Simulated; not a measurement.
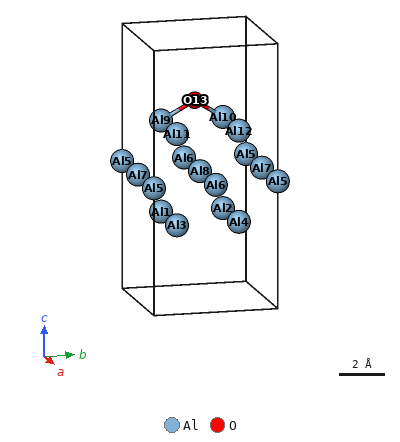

The input geometry (ball-and-stick view of the cell of the calculation, with the vacuum cut short, seen slightly off an axis; atoms are numbered from 1 in the order of the input).

Single-point calculation of Al12O

System: Al12O (slab, 13 atoms in the cell).
Method: DFT, RPBE, plane waves, PAW, PAW set soft_1, no spin polarisation.

The structure derives from an entry of the Crystallography Open Database. Figures and captions count atoms from 1; the log counts them from 0 in places.

### Log
```
Engine: dft, x86_64-unknown-linux-gnu
Pseudopotentials: kind: paw
Pseudopotential: Al, paw, valence charge 3, recommended cutoff 420 eV (normal), [file]
Pseudopotential: O, paw, valence charge 6, recommended cutoff 420 eV (normal), [file]
Functional definition: RPBE
  parameter kappa = 0.804
  parameter beta = 0.06672455060314922
  exchange = rpbe_x(kappa = kappa, mu = beta*pi^2/3)
  correlation = pbe_c(beta = beta)
Crystal: 13 atoms, lattice volume = 642.266 Å³
Basis set: ecut = 420 eV, 12653 PW (Γ), exchange–correlation on 80×80×270 points (8 copies of the dense FFT grid, shifted against one another)
Bands: 34, of which v1, the nominal top of the filled ones, is band 21 counted from 1 (20 counted from 0)
Symmetry: 2 space group operations
Space group: Pm (ITA 6), of the structure as read, at distance tolerance 8.6e-5 Å
k-points: 9 of 25 (time reversal used)
Non-local potential: Al, projectors of the file, l = 0: 2, l = 1: 2, l = 2: 1
Non-local potential: O, projectors of the file, l = 0: 2, l = 1: 2, l = 2: 1
PAW form: soft (Blöchl's): semilocal exchange-correlation on the pseudo side does not see the compensation charge
PAW frozen core: Al, regenerated for the run's functional, and the local potential with it (the file was generated under x = pbe(κ = 0.804, μ = 0.2195149727645171), c = pbe(β = 0.06672455060314922))
PAW frozen core: O, regenerated for the run's functional, and the local potential with it (the file was generated under x = pbe(κ = 0.804, μ = 0.2195149727645171), c = pbe(β = 0.06672455060314922))
PAW one-centre angular grid: Al, 110 points (default); XC on 64 Gauss nodes
PAW one-centre angular grid: O, 110 points (default); XC on 64 Gauss nodes
Initial density: superposition of atomic densities (neutral atoms: chi_scale 0, normalization atom)
Initial wavefunctions: pseudopotential atomic-orbital guess
Functional: x = rpbe, c = pbe(β = 0.06672455060314922)
SCF iter   1: F=—  HF=-7055.837152 eV  |F-HF|=—  |Δ(HF+E_count)|=         —  Δρ=3.84e-2  dr2=1.72e1  ethr=3.10e-3  p=-0.000 e·Å  D=-2.61e-8 V/Å  ΔV_dip=0.00 eV  dr2_dipole=7.60e-1  V_vac-E_F(+/−)=6.17/6.17 eV  ⟨swp⟩=9.8  Hψ=1957  notcnv=0
efield: sawtooth ramp at fractional position 0.8136 (placed from the atoms, in the widest stretch of the axis that holds none; the zero of the levels goes with the place), width 0.0400; the density the first Hamiltonian is built on has a dipole p = -0.000 e·Å; the dipole correction subtracts the counter field D = -2.61e-8 V/Å, which shifts the + side's vacuum level by +0.00 eV against the − side's; the planar-averaged density in the ramp window peaks in size at 1.4e-7 e/Å³
preconditioner: auto → LDOS  [metal: Δε(μ)=0.050 eV  Ē_g=6.701 eV  σ=0.100 eV  W_gap=0.27  n_scr=66 (ndim 8)  ℏωp=9.3 eV  f_vac=0.509  D(μ)=6.43/eV (n_scr^D=28)  β→1.0]
SCF iter   2: F=—  HF=-7052.250569 eV  |F-HF|=—  |Δ(HF+E_count)|=    3.59e0  Δρ=2.57e-2  dr2=3.30e0  ethr=3.10e-3  p=-0.017 e·Å  D=-4.86e-3 V/Å  ΔV_dip=0.10 eV  dr2_dipole=4.24e-2  V_vac-E_F(+/−)=4.68/4.58 eV  ⟨swp⟩=4.0  Hψ=942  notcnv=0  defer=43
SCF iter   3: F=—  HF=-7051.903730 eV  |F-HF|=—  |Δ(HF+E_count)|=   3.47e-1  Δρ=4.83e-3  dr2=2.17e-1  ethr=3.10e-3  p=-0.058 e·Å  D=-1.62e-2 V/Å  ΔV_dip=0.32 eV  dr2_dipole=3.24e-3  V_vac-E_F(+/−)=4.99/4.67 eV  ⟨swp⟩=2.0  Hψ=627  notcnv=0  defer=57
SCF iter   4: F=—  HF=-7051.879371 eV  |F-HF|=—  |Δ(HF+E_count)|=   2.44e-2  Δρ=9.52e-4  dr2=2.07e-2  ethr=5.17e-4  p=-0.070 e·Å  D=-1.97e-2 V/Å  ΔV_dip=0.39 eV  dr2_dipole=9.15e-4  V_vac-E_F(+/−)=4.86/4.48 eV  ⟨swp⟩=2.1  Hψ=497  notcnv=0  defer=57
SCF iter   5: F=—  HF=-7051.877941 eV  |F-HF|=—  |Δ(HF+E_count)|=   1.43e-3  Δρ=3.90e-4  dr2=2.49e-3  ethr=4.92e-5  p=-0.071 e·Å  D=-1.99e-2 V/Å  ΔV_dip=0.39 eV  dr2_dipole=3.01e-4  V_vac-E_F(+/−)=4.80/4.41 eV  ⟨swp⟩=2.4  Hψ=458  notcnv=0  defer=57
SCF iter   6: F=—  HF=-7051.878080 eV  |F-HF|=—  |Δ(HF+E_count)|=   1.39e-4  Δρ=1.16e-4  dr2=2.08e-4  ethr=5.92e-6  p=-0.070 e·Å  D=-1.97e-2 V/Å  ΔV_dip=0.39 eV  dr2_dipole=1.37e-5  V_vac-E_F(+/−)=4.77/4.39 eV  ⟨swp⟩=2.2  Hψ=426  notcnv=0  defer=57
SCF iter   7: F=—  HF=-7051.878109 eV  |F-HF|=—  |Δ(HF+E_count)|=   2.92e-5  Δρ=3.00e-5  dr2=1.22e-5  ethr=4.96e-7  p=-0.070 e·Å  D=-1.97e-2 V/Å  ΔV_dip=0.39 eV  dr2_dipole=5.87e-7  V_vac-E_F(+/−)=4.76/4.38 eV  ⟨swp⟩=2.1  Hψ=428  notcnv=0  defer=57
SCF iter   8: F=—  HF=-7051.878124 eV  |F-HF|=—  |Δ(HF+E_count)|=   1.44e-5  Δρ=1.15e-5  dr2=1.91e-6  ethr=2.91e-8  p=-0.070 e·Å  D=-1.97e-2 V/Å  ΔV_dip=0.39 eV  dr2_dipole=1.65e-8  V_vac-E_F(+/−)=4.76/4.37 eV  ⟨swp⟩=2.2  Hψ=520  notcnv=0  defer=57
SCF iter   9: F=—  HF=-7051.878125 eV  |F-HF|=—  |Δ(HF+E_count)|=   1.04e-6  Δρ=3.03e-6  dr2=1.38e-7  ethr=4.55e-9  p=-0.070 e·Å  D=-1.97e-2 V/Å  ΔV_dip=0.39 eV  dr2_dipole=1.67e-8  V_vac-E_F(+/−)=4.76/4.37 eV  ⟨swp⟩=2.0  Hψ=412  notcnv=0  defer=57
SCF iter  10: F=-7051.878125 eV  HF=-7051.878125 eV  |F-HF|=2.11e-8  |Δ(HF+E_count)|=   1.12e-7  Δρ=8.82e-7  dr2=7.75e-9  ethr=2.38e-10  p=-0.070 e·Å  D=-1.97e-2 V/Å  ΔV_dip=0.39 eV  dr2_dipole=2.53e-10  V_vac-E_F(+/−)=4.76/4.37 eV  ⟨swp⟩=25.2  Hψ=2490  notcnv=0
SCF 1 converged in 10 iterations: F = -7051.878125 eV  dr2 = 7.75e-9
  greatest PAW one-centre occupation: 0.873 electrons in one spin orbital (limit 2), on the O atom at site 12 (counted from 0), in its partial waves of l = 0
```

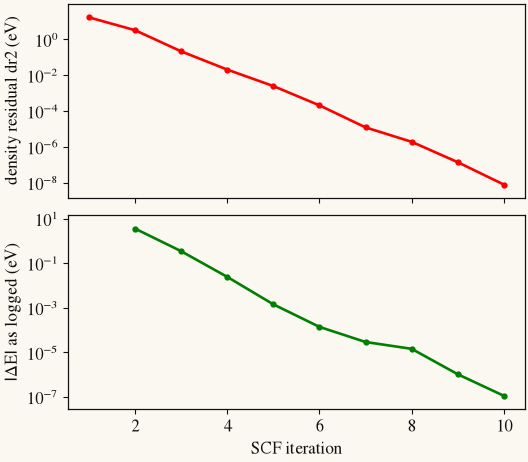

Convergence of the self-consistent field: density residual dr2 and size of the energy change against the SCF iteration. The residual falls at every step.

```
SCF converged after 10 iterations
Free energy (F): -7051.878125 eV
Harris-Foulkes:  -7051.878125 eV  (|F-HF|=2.11e-8)
Internal energy: -7051.838322 eV  (E = F + TS)
E sigma→0 (E₀):  -7051.858223 eV
Entropy (-TS):   -0.039803 eV (-3.062 meV/atom)
Fermi energy:    -0.495487 eV
Dipole field:    D = -0.019704 V/Å  (p = -0.069938 e·Å, saw-weighted, corrected)
Work function:   Φ+ = 4.7587 eV   Φ− = 4.3711 eV
Levels:          The Fermi level and band energies are counted from a zero that moves with the ramp; work functions are not
--- Per-component energies (eV) ---
  E_band       = -215.555202
  E_kinetic    = 419.837967
  E_local      = -7287.166466  (includes V_loc(G=0)·N_el)
  E_nonlocal   = 168.312520
  E_hartree    = 3494.556176
  E_xc         = -513.978997
  E_vxc        = -424.750518  (∫ρ·V_xc dr)
  E_paw        = -5829.271143  (= ΣΔE_a)
  E_vpaw       = -80.868315  (= ΣTr[D̂ρ^β])
  E_aug_tail   = 0.000736  (compensation charges beyond the density's cutoff)
  E_efield     = 0.000689  (sawtooth field / dipole correction)
  E_vefield    = -0.033735  (∫n·V_field dr)
  E_ewald      = 2496.098232
  E_core_change = -0.228038  (= ΣΔE_core)
  E_smearing   = -0.039803  (= −TS)
  E_closure    = -0.000000  (closes the sum)
  Σ components = -7051.878125   (vs F -7051.878125, Δ=0.00e0)
--- Forces (eV/Å), atoms counted from 1 ---
  atom   1  Al     0.00794639    -0.01493018    -0.02394950
  atom   2  Al     0.00794639     0.01493018    -0.02394950
  atom   3  Al    -0.00405412     0.02389034    -0.02119585
  atom   4  Al    -0.00405412    -0.02389034    -0.02119585
  atom   5  Al    -0.11284228     0.00000000    -0.10796316
  atom   6  Al     0.00926893     0.00000000    -0.13233381
  atom   7  Al     0.13145261     0.00000000     0.08736002
  atom   8  Al     0.13489720     0.00000000    -0.25792392
  atom   9  Al    -0.15589241    -0.17583766     0.25791509
  atom  10  Al    -0.15589241     0.17583766     0.25791509
  atom  11  Al     0.23725171    -0.20324187    -0.13243213
  atom  12  Al     0.23725171     0.20324187    -0.13243213
  atom  13  O     -0.33323598     0.00000000     0.25019764
  max |Σ_I F_I| component: 4.36e-5 eV/Å
--- Band table (eV; the first three rows and the last of 9) ---
  k-point 0: bands = ["-19.2251", "-10.5407", "-8.3338", "-6.7298", "-6.3116", "-6.1803", "-6.1311", "-5.7221", "-5.0673", "-4.9585", "-4.6129", "-4.1050", "-3.6505", "-3.2750", "-2.8890", "-2.4394", "-2.1770", "-2.0288", "-1.2347", "-1.0205", "-0.7933", "-0.7913", "-0.5152", "-0.3845", "0.0195", "0.7214", "1.1857", "1.4122", "1.6691", "1.9428", "1.9543", "2.5788", "2.5842", "3.0808"]
  k-point 1: bands = ["-19.2240", "-10.3665", "-8.2049", "-7.7786", "-6.4391", "-6.1492", "-6.0062", "-5.2561", "-4.9109", "-4.8208", "-4.4313", "-4.1371", "-3.6014", "-3.4562", "-3.0673", "-2.9121", "-2.1185", "-1.8818", "-1.7520", "-1.3367", "-1.0422", "-0.2841", "0.0755", "0.2657", "0.5523", "0.7483", "1.3778", "1.6113", "1.9319", "2.0974", "2.3683", "2.6381", "2.9545", "3.2781"]
  k-point 2: bands = ["-19.2224", "-9.8480", "-8.9819", "-7.7731", "-6.9906", "-5.8573", "-5.7018", "-5.4690", "-4.9526", "-4.7137", "-4.3045", "-4.2441", "-4.0268", "-3.3413", "-3.0568", "-2.8927", "-2.0382", "-1.9747", "-1.6373", "-1.3367", "-0.4983", "-0.2766", "0.2308", "0.4810", "0.6261", "1.2549", "1.5439", "2.2418", "2.3701", "2.5589", "2.6306", "2.7516", "3.1908", "3.3814"]
  k-point 8: bands = ["-19.2206", "-9.1495", "-8.3481", "-8.2254", "-7.4783", "-7.1055", "-6.6341", "-6.1171", "-5.7889", "-5.0321", "-4.3544", "-3.6903", "-3.3186", "-2.5045", "-2.4084", "-1.4002", "-1.3586", "-1.2513", "-0.9702", "-0.6331", "0.0643", "0.2073", "0.4378", "0.5775", "0.7041", "0.8929", "1.1824", "1.7791", "2.0440", "2.2979", "2.3585", "2.7402", "2.9348", "3.2034"]
```

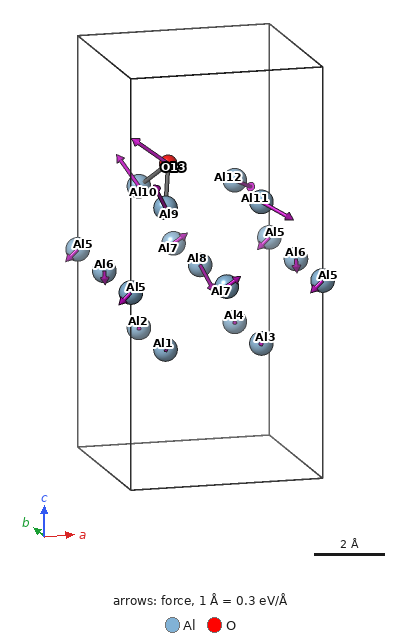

Forces on the atoms as pink arrows (ball-and-stick view of the cell of the calculation, with the vacuum cut short, seen slightly off an axis; atoms are numbered from 1 in the order of the input). The largest act on O13 (0.42 eV/Å); Al9, Al10 (0.35 eV/Å); Al11, Al12 (0.34 eV/Å); Al8 (0.29 eV/Å), among others. The geometry is not a stationary point of this energy.

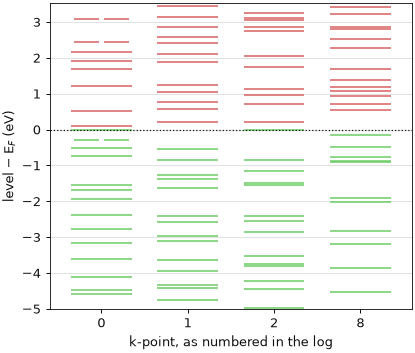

Kohn–Sham levels near the Fermi level (dotted) at the few k-points that the log prints; levels within 0.02 eV of each other stand side by side. The system is metallic on the full mesh.

The run was set up as follows.

### Input file
```yaml
crystal:
  lattice:
    - [5.7135165838, 0.0, 0.0]
    - [0.0, 5.7135165838, 0.0]
    - [0.0, 0.0, 19.6746954361]
  atoms:
    - { symbol: Al, position: [0.25, 0.25, 0.203306832] }
    - { symbol: Al, position: [0.25, 0.75, 0.203306832] }
    - { symbol: Al, position: [0.75, 0.25, 0.203306832] }
    - { symbol: Al, position: [0.75, 0.75, 0.203306832] }
    - { symbol: Al, position: [0.0, 0.0, 0.3092728611] }
    - { symbol: Al, position: [0.0, 0.5, 0.3092728611] }
    - { symbol: Al, position: [0.5, 0.0, 0.3092728611] }
    - { symbol: Al, position: [0.5, 0.5, 0.3092728611] }
    - { symbol: Al, position: [0.25, 0.25, 0.415492858] }
    - { symbol: Al, position: [0.25, 0.75, 0.415492858] }
    - { symbol: Al, position: [0.75, 0.25, 0.415492858] }
    - { symbol: Al, position: [0.75, 0.75, 0.415492858] }
    - { symbol: O, position: [0.3333333333, 0.5, 0.4638666335] }
kpoints:
  mp_grid: { grid: [5, 5, 1] }
hamiltonian:
  xc: rpbe
  pseudopotentials: { kind: paw, paw: { folder: soft_1 } }
scf:
  occupations: { method: gaussian, width: 0.1 }
output:
  forces: true
  eigenvalues: true
efield:
  axis: 3
  dipole_correction: true
  ramp_width: 0.04
```

Command:
```bash
dft run input.yaml --threads 1 --pin off --max-ram 3072MiB --backend cpu --events-out ev --progress --plain --runs-dir out
```

### Summary

```json
{"quantity": "outcome", "value": "converged"}
{"quantity": "electrons treated", "value": "42"}
{"quantity": "free energy", "value": "−7051.8781 eV"}
{"quantity": "Fermi energy", "value": "−0.495 eV"}
{"quantity": "gap on the k-point mesh", "value": "none (metallic)"}
{"quantity": "largest force (length of the vector)", "value": "0.417 eV/Å"}
{"quantity": "hardware", "value": "1 thread of AMD EPYC (Zen 3), 32 GiB of memory available, shared host"}
{"quantity": "wall time", "value": "18 s"}
{"quantity": "peak memory", "value": "0.63 GiB"}
```

### Remarks

Settings noted for this run: hamiltonian.xc set to rpbe (from pbe); basis.ecutwfc removed.
